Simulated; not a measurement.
# LiCl: Seebeck coefficient, conductivity and power factor with electrons

LiCl in the cubic space group Fm3̄m, with a = 5.130 Å, at 300 K. The bands were computed in Quantum ESPRESSO with PBE on 18 × 18 × 18 k-points. Transport follows from them with one relaxation time τ for all states and with bands that stay as they are when carriers are added.

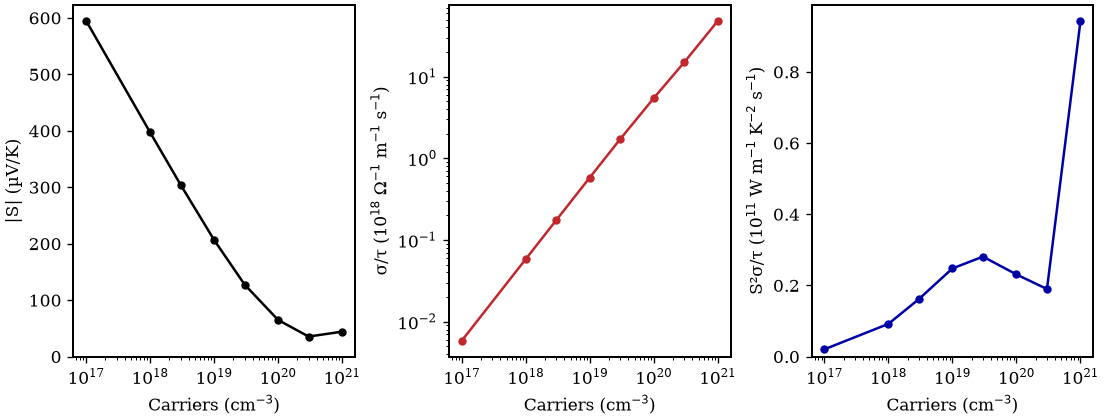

Here S²σ/τ still rises at 10²¹ cm⁻³, the heaviest doping shown, where |S| is 44 µV/K. To turn this into a power factor one needs τ, which these bands don't give: with τ = 10 fs it would be 9.4 µW cm⁻¹ K⁻². A crystal with so wide a gap can hardly be doped like this; the curves show what its bands alone would give.

Measured cost of this study's runs, whether or not they are used above (Quantum ESPRESSO's pw.x, LiCl, 2 atoms), all on 4 MPI ranks of Intel Xeon Platinum 8259CL at 2.50GHz (Skylake/Cascade Lake), shared host:

| run | level | k-mesh | cutoff | dense mesh | runs | wall time |
| --- | --- | --- | --- | --- | --- | --- |
| SCF | PBE | 8×8×8 | 74 Ry | – | 1 | 4.3 s |
| states at fixed density | PBE | 18×18×18 | 74 Ry | 18×18×18 | 1 | 21 s |
| bands at fixed density | PBE | – | 74 Ry | – | 9 | 2.4 to 23 s each |
| SCF | PBE | 6×6×6 | 74 Ry | – | 6 | 3.2 to 4.5 s each |
| SCF | PBE, spin-orbit | 8×8×8 | 74 Ry | – | 1 | 13 s |
| states at fixed density | PBE, spin-orbit | 16×16×16 | 74 Ry | 16×16×16 | 1 | 65 s |
| SCF | PBE | 8×8×8 | 60 Ry | – | 1 | 6 s |
| states at fixed density | PBE | 18×18×18 | 60 Ry | 18×18×18 | 1 | 22 s |
| bands at fixed density | PBE | – | 60 Ry | – | 3 | 4 to 25 s each |

Each time is that of one step. Some steps read the files of earlier runs, which need not all be listed here.

[This study's Quantum ESPRESSO runs used version 7.5.]
